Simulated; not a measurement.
# AlClO monolayer: projected density of states

AlClO monolayer; a = 3.122 Å and b = 3.622 Å in the plane. A PBEsol calculation by the program (a plane-wave cutoff of 420 eV and 8 × 8 × 1 k-points). The curves are smoothed (Gaussian, σ = 0.21 eV). Zero is the top of the valence band.

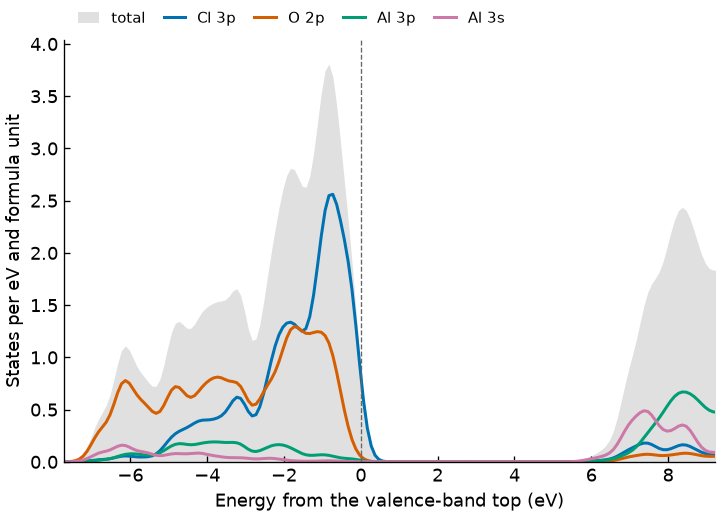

## Exercises

1. Where in the plot is the highest peak of filled states, and what makes it?
2. What are the lowest empty states made of?
3. Which shell makes up most of the top of the valence band?

## Answers

1. Near −0.8 eV; mostly Cl 3p (67 %) with O 2p (30 %).
2. A mix of Al 3s (38 %), Cl 3p (13 %) and Al 3p (12 %), counted over 1.5 eV from the edge.
3. Mostly Cl 3p (76 %) with O 2p (21 %), counted over the uppermost 1 eV.

PBEsol as a rule gives too small a gap.

Cost of the run (SCF, states at listed k-points, fields at the nuclei and DOS, PBEsol, AlClO, 6 atoms, k-mesh 8×8×1, cutoff 420 eV): 22 s of wall time on 2 threads of Intel Xeon Platinum 8375C at 2.90GHz (Ice Lake), shared host.
